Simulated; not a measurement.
# C₂H₄AlNO: one molecule under many settings

How do the results and run time of C₂H₄AlNO respond when the settings are drawn wide?

Computed with an electronic-structure code, Gaussian basis. Level: the settings change from run to run.

**1. The geometry**

The geometry comes from an earlier relaxation with PBE0-D4 in a triple-zeta def2 set; it is a stationary point, not always the lowest conformer.

9 atoms, charge 0, spin multiplicity 1.

Atoms are counted from 1 here; the program's logs count them from 0.

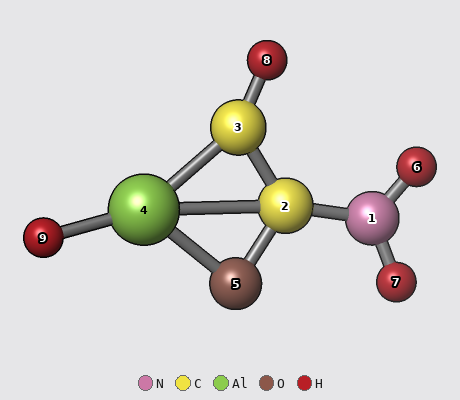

The structure; nitrogen pink, carbon yellow, aluminium green, oxygen brown, hydrogen red; atoms are numbered from 1 in the order of the file.

**2. PBE0/6-31G***

File in.yaml:

```yaml
crystal:
  periodic: [false, false, false]
  atoms:
    - {symbol: N, position_ang: [0.821381, 0.470685, -1.369378]}
    - {symbol: C, position_ang: [0.203606, 0.092423, -0.231079]}
    - {symbol: C, position_ang: [-0.923199, -0.674361, -0.027146]}
    - {symbol: Al, position_ang: [-0.486812, -0.377642, 1.754004]}
    - {symbol: O, position_ang: [0.820179, 0.518194, 0.907450]}
    - {symbol: H, position_ang: [0.349497, 0.351670, -2.246224]}
    - {symbol: H, position_ang: [1.528410, 1.180944, -1.300204]}
    - {symbol: H, position_ang: [-1.527967, -1.094024, -0.814200]}
    - {symbol: H, position_ang: [-0.696593, -0.514191, 3.309677]}
basis:
  gaussian: {orbitals: "6-31G*"}
hamiltonian: {xc: {name: PBE0}}
output: {forces: true}
```

Command:

```
> dft run in.yaml --threads 2 --pin off --events-out ev --progress --plain --max-ram 4352MiB
```

The log of the run (excerpt; [...] marks lines left out):

```text
Functional definition: PBE0
  name "PBE0"
  cite "Adamo & Barone, J. Chem. Phys. 110, 6158 (1999) doi:10.1063/1.478522"
  cite "Perdew, Burke & Ernzerhof, Phys. Rev. Lett. 77, 3865 (1996) doi:10.1103/PhysRevLett.77.3865"
  parent pbe
[...]
844 factors; integrals over basis functions are off by at most 7.0e-4 eV
[...]
mean field -12262.91264650 eV, -450.6537276580 hartree, gradient 3.4e-5 eV, S^2 0.000000; 0 other end points of the search recorded, 0 dependent functions left out
[...]
reference -12262.91267775 eV, -450.6537288067 hartree; 22, 22 occupied and 65, 65 virtual orbitals, 844 factors
Total energy: -12262.91267775 eV, -450.6537288067 hartree
Atom 0 at     0.821381     0.470685    -1.369378 Å, force     0.056462    -0.075777     0.000107 eV/Å
Atom 1 at     0.203606     0.092423    -0.231079 Å, force     0.036809     0.024518    -0.029445 eV/Å
Atom 2 at    -0.923199    -0.674361    -0.027146 Å, force    -0.182014    -0.116245     0.009038 eV/Å
Atom 3 at    -0.486812    -0.377642     1.754004 Å, force    -0.253494    -0.176485     0.177629 eV/Å
Atom 4 at     0.820179     0.518194     0.907450 Å, force     0.360982     0.251760    -0.011406 eV/Å
Atom 5 at     0.349497     0.351670    -2.246224 Å, force    -0.057264     0.015919    -0.161992 eV/Å
Atom 6 at     1.528410     1.180944    -1.300204 Å, force     0.098658     0.119448    -0.024038 eV/Å
Atom 7 at    -1.527967    -1.094024    -0.814200 Å, force    -0.057044    -0.042376    -0.084186 eV/Å
Atom 8 at    -0.696593    -0.514191     3.309677 Å, force    -0.003095    -0.000762     0.124294 eV/Å
Dipole moment:    -0.011420     0.135839    -0.313778 e Å
```

Run time: 2.2 s. Hardware: 2 threads of Arm Neoverse V1, shared host.

Largest force 0.440 eV/Å, dipole 1.64 D.

**3. RPBE/def2-SVP**

Set apart from the defaults: D3(BJ) with three-body dispersion.

Edit in.yaml of step 2 so:

```diff
@@ -13,4 +13,4 @@
 basis:
-  gaussian: {orbitals: "6-31G*"}
-hamiltonian: {xc: {name: PBE0}}
+  gaussian: {orbitals: def2-SVP}
+hamiltonian: {xc: {name: RPBE}, dispersion: d3bjatm}
 output: {forces: true}
```

Launched as before.

The log of the run (excerpt; [...] marks lines left out):

```text
Functional definition: RPBE
  name "RPBE"
  cite "Hammer, Hansen & Nørskov, Phys. Rev. B 59, 7413 (1999) doi:10.1103/PhysRevB.59.7413"
  cite "Perdew, Burke & Ernzerhof, Phys. Rev. Lett. 77, 3865 (1996) doi:10.1103/PhysRevLett.77.3865"
[...]
1056 factors; their error is unknown
[...]
mean field -12266.12808743 eV, -450.7718929329 hartree, gradient 1.8e-5 eV, S^2 0.000000; 0 other end points of the search recorded, 0 dependent functions left out
[...]
reference -12266.12812626 eV, -450.7718943597 hartree; 22, 22 occupied and 72, 72 virtual orbitals, 1056 factors
Total energy: -12267.18763829 eV, -450.8108307087 hartree
Atom 0 at     0.821381     0.470685    -1.369378 Å, force     0.130261    -0.166626    -0.192904 eV/Å
Atom 1 at     0.203606     0.092423    -0.231079 Å, force     0.259605     0.176285    -0.068861 eV/Å
Atom 2 at    -0.923199    -0.674361    -0.027146 Å, force    -0.691107    -0.464808     0.083580 eV/Å
Atom 3 at    -0.486812    -0.377642     1.754004 Å, force    -0.512727    -0.355480     0.580477 eV/Å
Atom 4 at     0.820179     0.518194     0.907450 Å, force     0.994004     0.684549     0.337213 eV/Å
Atom 5 at     0.349497     0.351670    -2.246224 Å, force    -0.291378    -0.084260    -0.596807 eV/Å
Atom 6 at     1.528410     1.180944    -1.300204 Å, force     0.479699     0.462249     0.028793 eV/Å
Atom 7 at    -1.527967    -1.094024    -0.814200 Å, force    -0.351919    -0.243435    -0.417081 eV/Å
Atom 8 at    -0.696593    -0.514191     3.309677 Å, force    -0.016439    -0.008474     0.245590 eV/Å
Dipole moment:     0.053508     0.155379    -0.332087 e Å
```

It took 1.6 s on 2 threads of Arm Neoverse V1, shared host.

Largest force 1.253 eV/Å, dipole 1.78 D.

**4. PBE0/6-31G***

Set apart from the defaults: charge +1, multiplicity 2.

Edit in.yaml of step 3 so:

```diff
@@ -13,4 +13,6 @@
 basis:
-  gaussian: {orbitals: def2-SVP}
-hamiltonian: {xc: {name: RPBE}, dispersion: d3bjatm}
+  gaussian: {orbitals: "6-31G*"}
+total_charge: 1
+magnetization: {spin_polarized: true, initial_magnetization: 1}
+hamiltonian: {xc: {name: PBE0}}
 output: {forces: true}
```

Same command.

The log of the run (excerpt; [...] marks lines left out):

```text
Functional definition: PBE0
  name "PBE0"
  cite "Adamo & Barone, J. Chem. Phys. 110, 6158 (1999) doi:10.1063/1.478522"
  cite "Perdew, Burke & Ernzerhof, Phys. Rev. Lett. 77, 3865 (1996) doi:10.1103/PhysRevLett.77.3865"
  parent pbe
[...]
844 factors; integrals over basis functions are off by at most 7.0e-4 eV
[...]
mean field -12255.39091403 eV, -450.3773090883 hartree, gradient 6.6e-5 eV, S^2 0.757530; 0 other end points of the search recorded, 0 dependent functions left out
[...]
reference -12255.39094281 eV, -450.3773101457 hartree; 22, 21 occupied and 65, 66 virtual orbitals, 844 factors
Total energy: -12255.39094281 eV, -450.3773101457 hartree
Atom 0 at     0.821381     0.470685    -1.369378 Å, force    -1.563765    -0.555176     1.461539 eV/Å
Atom 1 at     0.203606     0.092423    -0.231079 Å, force     4.480125     2.855955    -1.630200 eV/Å
Atom 2 at    -0.923199    -0.674361    -0.027146 Å, force    -1.657772    -1.169485    -0.714136 eV/Å
Atom 3 at    -0.486812    -0.377642     1.754004 Å, force    -0.236377    -0.148810     3.240961 eV/Å
Atom 4 at     0.820179     0.518194     0.907450 Å, force    -1.335083    -0.907141    -1.399938 eV/Å
Atom 5 at     0.349497     0.351670    -2.246224 Å, force    -0.044360    -0.149207    -0.530334 eV/Å
Atom 6 at     1.528410     1.180944    -1.300204 Å, force     0.521301     0.198633    -0.041076 eV/Å
Atom 7 at    -1.527967    -1.094024    -0.814200 Å, force    -0.127839    -0.096207    -0.129643 eV/Å
Atom 8 at    -0.696593    -0.514191     3.309677 Å, force    -0.036230    -0.028562    -0.257173 eV/Å
Dipole moment:    -0.286826    -0.059371    -0.493689 e Å
```

It took 3.5 s on 2 threads of Arm Neoverse V1, shared host.

Largest force 5.557 eV/Å, ⟨S²⟩ 0.758.

**5. wB97M-V/pcseg-2**

Edit in.yaml of step 4 so:

```diff
@@ -13,6 +13,4 @@
 basis:
-  gaussian: {orbitals: "6-31G*"}
-total_charge: 1
-magnetization: {spin_polarized: true, initial_magnetization: 1}
-hamiltonian: {xc: {name: PBE0}}
+  gaussian: {orbitals: pcseg-2}
+hamiltonian: {xc: {name: wB97M-V}}
 output: {forces: true}
```

Same command.

The log of the run (excerpt; [...] marks lines left out):

```text
Functional definition: wB97M-V
  name "wB97M-V"
  cite "Mardirossian & Head-Gordon, J. Chem. Phys. 144, 214110 (2016) doi:10.1063/1.4952647"
  cite "Becke, J. Chem. Phys. 107, 8554 (1997) doi:10.1063/1.475007"
  cite "Vydrov & Van Voorhis, J. Chem. Phys. 133, 244103 (2010) doi:10.1063/1.3521275"
  # Of w^i u^j: cxij and so on, Table III.
[...]
  gx(w, u) = 1 - cx + cx01*u + cx10*w
  gss(w, u) = css00 + css04*u^4 + css10*w + css20*w^2 + css43*w^4*u^3
  gos(w, u) = cos00 + cos10*w + (cos20 + cos21*u)*w^2 + (cos60 + cos61*u)*w^6
[...]
      + integral(e_c_pw_mod_opposite_spin*gos(b97_w_opposite, b97_u_opposite)) + vv10(b, c)
1097 factors; their error is unknown
268 factors; integrals over basis functions are off by at most 1.2e-5 eV
[...]
Total energy: -12273.21640938 eV, -451.0323839600 hartree
Atom 0 at     0.821381     0.470685    -1.369378 Å, force     0.106984     0.108877    -0.227089 eV/Å
Atom 1 at     0.203606     0.092423    -0.231079 Å, force    -0.235807    -0.173507    -0.077113 eV/Å
Atom 2 at    -0.923199    -0.674361    -0.027146 Å, force     0.019633     0.016285     0.009022 eV/Å
Atom 3 at    -0.486812    -0.377642     1.754004 Å, force    -0.021018    -0.008206     0.196192 eV/Å
Atom 4 at     0.820179     0.518194     0.907450 Å, force     0.043990     0.036278     0.182444 eV/Å
Atom 5 at     0.349497     0.351670    -2.246224 Å, force     0.028585     0.006987     0.055126 eV/Å
Atom 6 at     1.528410     1.180944    -1.300204 Å, force    -0.041852    -0.050510    -0.000304 eV/Å
Atom 7 at    -1.527967    -1.094024    -0.814200 Å, force     0.075402     0.050291     0.047719 eV/Å
Atom 8 at    -0.696593    -0.514191     3.309677 Å, force     0.024082     0.013505    -0.185998 eV/Å
Dipole moment:    -0.027231     0.106160    -0.226811 e Å
```

Run time: 15 s. Hardware: 2 threads of Arm Neoverse V1, shared host; peak memory 0.61 GiB.

Largest force 0.303 eV/Å, dipole 1.21 D.

**6. B2PLYP/def2-mTZVPP**

Options: a point charge of 2.00 e beside it, high accuracy.

Edit in.yaml of step 5 so:

```diff
@@ -13,4 +13,5 @@
 basis:
-  gaussian: {orbitals: pcseg-2}
-hamiltonian: {xc: {name: wB97M-V}}
+  gaussian: {orbitals: def2-mTZVPP, point_charges: [{charge: 2.00, position_ang: [6.231, 0.236, -0.432]}]}
+hamiltonian: {xc: {name: B2PLYP}}
+accuracy: high
 output: {forces: true}
```

The command is unchanged.

The log of the run (excerpt; [...] marks lines left out):

```text
Functional definition: B2PLYP
  name "B2PLYP"
  cite "Grimme, J. Chem. Phys. 124, 034108 (2006) doi:10.1063/1.2148954"
  cite "Becke, Phys. Rev. A 38, 3098 (1988) doi:10.1103/PhysRevA.38.3098"
  cite "Lee, Yang & Parr, Phys. Rev. B 37, 785 (1988) doi:10.1103/PhysRevB.37.785"
[...]
2678 factors; integrals over basis functions are off by at most 5.1e-9 eV
[...]
mean field -12260.48440271 eV, -450.5644913449 hartree, gradient 3.3e-8 eV, S^2 0.000000; 0 other end points of the search recorded, 0 dependent functions left out
9 core orbitals not correlated: weight in the atoms' cores, before any rotation towards them, 1.000 or more for the frozen orbitals, at most 0.000 for the correlated occupied ones
reference -12260.48442823 eV, -450.5644922825 hartree; 13, 13 occupied and 106, 106 virtual orbitals, 2678 factors
second order -24.08104101 eV of doubles, -0.00000000 eV of singles
[...]
Total energy: -12266.98630930 eV, -450.8034320047 hartree
Atom 0 at     0.821381     0.470685    -1.369378 Å, force     0.871796    -0.051660    -0.655783 eV/Å
Atom 1 at     0.203606     0.092423    -0.231079 Å, force    -1.157603    -0.710553    -0.134413 eV/Å
Atom 2 at    -0.923199    -0.674361    -0.027146 Å, force     0.418842     0.163368    -0.340649 eV/Å
Atom 3 at    -0.486812    -0.377642     1.754004 Å, force    -0.759228    -0.228580     0.962194 eV/Å
Atom 4 at     0.820179     0.518194     0.907450 Å, force     1.063990     0.417641     0.425991 eV/Å
Atom 5 at     0.349497     0.351670    -2.246224 Å, force    -0.100968     0.110167    -0.110327 eV/Å
Atom 6 at     1.528410     1.180944    -1.300204 Å, force    -0.345627     0.255795    -0.069356 eV/Å
Atom 7 at    -1.527967    -1.094024    -0.814200 Å, force     0.016591     0.047200     0.089481 eV/Å
Atom 8 at    -0.696593    -0.514191     3.309677 Å, force     0.135526     0.022887    -0.225554 eV/Å
Dipole moment:    -0.406883     0.018199    -0.109884 e Å
```

It took 27 s on 2 threads of Arm Neoverse V1, shared host; peak memory 0.66 GiB.

Largest force 1.365 eV/Å, dipole 2.03 D.

**7. B97/cc-pVTZ**

This run has atoms shaken by 0.08 Å.

File in.yaml:

```yaml
crystal:
  periodic: [false, false, false]
  atoms:
    - {symbol: N, position_ang: [0.891408, 0.452586, -1.413779]}
    - {symbol: C, position_ang: [0.262538, 0.066021, -0.250227]}
    - {symbol: C, position_ang: [-0.999919, -0.805738, 0.079889]}
    - {symbol: Al, position_ang: [-0.377275, -0.411838, 1.788550]}
    - {symbol: O, position_ang: [0.895253, 0.639781, 1.033153]}
    - {symbol: H, position_ang: [0.240672, 0.284210, -2.302990]}
    - {symbol: H, position_ang: [1.651197, 1.117477, -1.240628]}
    - {symbol: H, position_ang: [-1.423124, -1.093201, -0.762369]}
    - {symbol: H, position_ang: [-0.719995, -0.360792, 3.327042]}
basis:
  gaussian: {orbitals: cc-pVTZ}
hamiltonian: {xc: {name: B97}}
output: {forces: true}
```

Launched as before.

The log of the run (excerpt; [...] marks lines left out):

```text
Functional definition: B97
  name "B97"
  cite "Becke, J. Chem. Phys. 107, 8554 (1997) doi:10.1063/1.475007"
[...]
      + integral(e_c_pw_opposite_spin*poly(b97_u_opposite, cos0, cos1, cos2))
1195 factors; their error is unknown
[...]
mean field -12270.93143402 eV, -450.9484126642 hartree, gradient 3.6e-5 eV, S^2 0.000000; 0 other end points of the search recorded, 0 dependent functions left out
[...]
reference -12270.93146246 eV, -450.9484137093 hartree; 22, 22 occupied and 188, 188 virtual orbitals, 1195 factors
Total energy: -12270.93146246 eV, -450.9484137093 hartree
Atom 0 at     0.891408     0.452586    -1.413779 Å, force    -2.781478    -1.277000    -0.106353 eV/Å
Atom 1 at     0.262538     0.066021    -0.250227 Å, force    -1.530878    -0.472455     2.854112 eV/Å
Atom 2 at    -0.999919    -0.805738     0.079889 Å, force     6.290179     4.259114     2.191932 eV/Å
Atom 3 at    -0.377275    -0.411838     1.788550 Å, force    -0.194104     0.632493     0.027687 eV/Å
Atom 4 at     0.895253     0.639781     1.033153 Å, force    -1.554046    -1.988610    -3.091749 eV/Å
Atom 5 at     0.240672     0.284210    -2.302990 Å, force     2.663928     1.042801     2.466880 eV/Å
Atom 6 at     1.651197     1.117477    -1.240628 Å, force    -0.644758    -0.150807    -0.925781 eV/Å
Atom 7 at    -1.423124    -1.093201    -0.762369 Å, force    -2.342776    -1.829967    -3.440674 eV/Å
Atom 8 at    -0.719995    -0.360792     3.327042 Å, force     0.093935    -0.215571     0.023947 eV/Å
Dipole moment:     0.109788     0.040380    -0.493208 e Å
```

It took 11 s on 2 threads of Arm Neoverse V1, shared host; peak memory 0.53 GiB.

Largest force 7.906 eV/Å, dipole 2.43 D.

**8. PBE-QIDH/6-31G**

Options: a point charge of 0.50 e beside it.

File in.yaml:

```yaml
crystal:
  periodic: [false, false, false]
  atoms:
    - {symbol: N, position_ang: [0.821381, 0.470685, -1.369378]}
    - {symbol: C, position_ang: [0.203606, 0.092423, -0.231079]}
    - {symbol: C, position_ang: [-0.923199, -0.674361, -0.027146]}
    - {symbol: Al, position_ang: [-0.486812, -0.377642, 1.754004]}
    - {symbol: O, position_ang: [0.820179, 0.518194, 0.907450]}
    - {symbol: H, position_ang: [0.349497, 0.351670, -2.246224]}
    - {symbol: H, position_ang: [1.528410, 1.180944, -1.300204]}
    - {symbol: H, position_ang: [-1.527967, -1.094024, -0.814200]}
    - {symbol: H, position_ang: [-0.696593, -0.514191, 3.309677]}
basis:
  gaussian: {orbitals: 6-31G, point_charges: [{charge: 0.50, position_ang: [5.630, 0.985, 0.417]}]}
hamiltonian: {xc: {name: PBE-QIDH}}
```

Launched as before.

The log of the run (excerpt; [...] marks lines left out):

```text
Functional definition: PBE-QIDH
  name "PBE-QIDH"
  cite "Brémond, Sancho-García, Pérez-Jiménez & Adamo, J. Chem. Phys. 141, 031101 (2014) doi:10.1063/1.4890314"
  cite "Perdew, Burke & Ernzerhof, Phys. Rev. Lett. 77, 3865 (1996) doi:10.1103/PhysRevLett.77.3865"
[...]
727 factors; integrals over basis functions are off by at most 2.1e-4 eV
[...]
mean field -12248.42179151 eV, -450.1211985596 hartree, gradient 5.9e-6 eV, S^2 0.000000; 0 other end points of the search recorded, 0 dependent functions left out
9 core orbitals not correlated: weight in the atoms' cores, before any rotation towards them, 1.000 or more for the frozen orbitals, at most 0.000 for the correlated occupied ones
reference -12248.42180368 eV, -450.1211990069 hartree; 13, 13 occupied and 35, 35 virtual orbitals, 727 factors
second order -13.65397679 eV of doubles, -0.00000000 eV of singles
Total energy: -12252.97312928 eV, -450.2884571376 hartree
```

Wall time 1.6 s (2 threads of Arm Neoverse V1, shared host).

**9. SPW92/def2-mTZVPP**

Edit in.yaml of step 8 so:

```diff
@@ -13,3 +13,3 @@
 basis:
-  gaussian: {orbitals: 6-31G, point_charges: [{charge: 0.50, position_ang: [5.630, 0.985, 0.417]}]}
-hamiltonian: {xc: {name: PBE-QIDH}}
+  gaussian: {orbitals: def2-mTZVPP}
+hamiltonian: {xc: {name: SPW92}}
```

The command is unchanged.

The log of the run:

```text
Functional definition: SPW92
  name "SPW92"
  cite "Dirac, Proc. Camb. Phil. Soc. 26, 376 (1930) doi:10.1017/S0305004100016108"
  cite "Slater, Phys. Rev. 81, 385 (1951) doi:10.1103/PhysRev.81.385"
  cite "Perdew & Wang, Phys. Rev. B 45, 13244 (1992) doi:10.1103/PhysRevB.45.13244"
  exchange = slater_x
  correlation = pw_c
1136 factors; their error is unknown
mean field evaluation 1: about -12183.7391 eV, gradient 8.9e1 eV
mean field evaluation 2: about -12104.3747 eV, gradient 1.8e2 eV
mean field evaluation 4: about -12199.0486 eV, gradient 2.6e1 eV
mean field evaluation 8: about -12200.4924 eV, gradient 2.0e-1 eV
mean field evaluation 16: about -12200.4662 eV, gradient 1.7e-4 eV
mean field -12200.46616877 eV, -448.3588619292 hartree, gradient 6.0e-5 eV, S^2 0.000000; 0 other end points of the search recorded, 0 dependent functions left out
reference -12200.46620617 eV, -448.3588633039 hartree; 22, 22 occupied and 106, 106 virtual orbitals, 1136 factors
Total energy: -12200.46620617 eV, -448.3588633039 hartree
```

Wall time 1.1 s (2 threads of Arm Neoverse V1, shared host).

**10. B3LYP5/def2-SVP**

This run has unrestricted orbitals.

Edit in.yaml of step 9 so:

```diff
@@ -13,3 +13,4 @@
 basis:
-  gaussian: {orbitals: def2-mTZVPP}
-hamiltonian: {xc: {name: SPW92}}
+  gaussian: {orbitals: def2-SVP}
+magnetization: {spin_polarized: true, initial_magnetization: 0}
+hamiltonian: {xc: {name: B3LYP5}}
```

The command is unchanged.

The log of the run (excerpt; [...] marks lines left out):

```text
Functional definition: B3LYP5
  name "B3LYP5"
  cite "Stephens, Devlin, Chabalowski & Frisch, J. Phys. Chem. 98, 11623 (1994) doi:10.1021/j100096a001"
  cite "Becke, Phys. Rev. A 38, 3098 (1988) doi:10.1103/PhysRevA.38.3098"
  cite "Lee, Yang & Parr, Phys. Rev. B 37, 785 (1988) doi:10.1103/PhysRevB.37.785"
  cite "Vosko, Wilk & Nusair, Can. J. Phys. 58, 1200 (1980) doi:10.1139/p80-159"
[...]
930 factors; integrals over basis functions are off by at most 1.3e-3 eV
[...]
mean field -12262.74971801 eV, -450.6477401465 hartree, gradient 3.2e-5 eV, S^2 0.000000; 0 other end points of the search recorded, 0 dependent functions left out
reference -12262.74996149 eV, -450.6477490943 hartree; 22, 22 occupied and 72, 72 virtual orbitals, 930 factors
Total energy: -12262.74996149 eV, -450.6477490943 hartree
```

It took 2.9 s on 2 threads of Arm Neoverse V1, shared host.

⟨S²⟩ 0.000.

**11. All runs side by side**

```tsv
level	charge	multiplicity	geometry	functions	energy (eV)	time
PBE0/6-31G*	0	1	relaxed	87	-12262.913	2.2 s
RPBE/def2-SVP	0	1	relaxed	94	-12267.188	1.6 s
PBE0/6-31G*	1	2	relaxed	87	-12255.391	3.5 s
wB97M-V/pcseg-2	0	1	relaxed	210	-12273.216	15 s
B2PLYP/def2-mTZVPP	0	1	relaxed, point charge	128	-12266.986	27 s
B97/cc-pVTZ	0	1	shaken	210	-12270.931	11 s
PBE-QIDH/6-31G	0	1	relaxed, point charge	57	-12252.973	1.6 s
SPW92/def2-mTZVPP	0	1	relaxed	128	-12200.466	1.1 s
B3LYP5/def2-SVP	0	1	relaxed	94	-12262.750	2.9 s
```

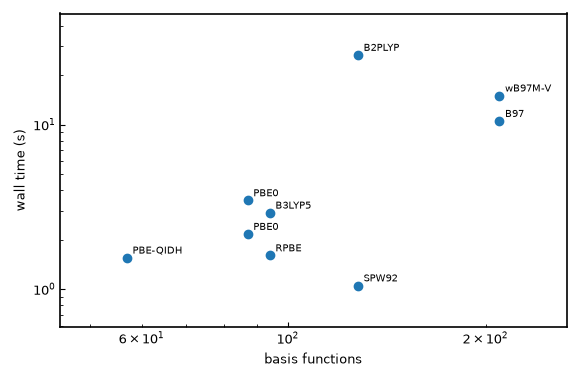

Wall time against the number of basis functions (shared host).

**12. Summary of results**

| quantity | value |
| --- | --- |
| runs | 9 |
| quickest | SPW92/def2-mTZVPP, 1.1 s |
| slowest | B2PLYP/def2-mTZVPP, 27 s |
| spread of total energies, same state and geometry | 72.8 eV |
| dipole, same state and geometry | 1.21 to 1.78 D |

B2PLYP/def2-mTZVPP took 25 times as long as SPW92/def2-mTZVPP. The jobs differ in tasks and options as well as level. The totals spread over 73 eV; they can't be compared across methods or bases. At the PBE0-D4/def2-TZVP geometry and in the same state, runs without warnings or point charges leave forces up to 1.25 eV/Å (RPBE/def2-SVP), against 7.9 eV/Å where the atoms were moved. At that geometry and state the dipole changes by 47 % between the lowest and highest value.
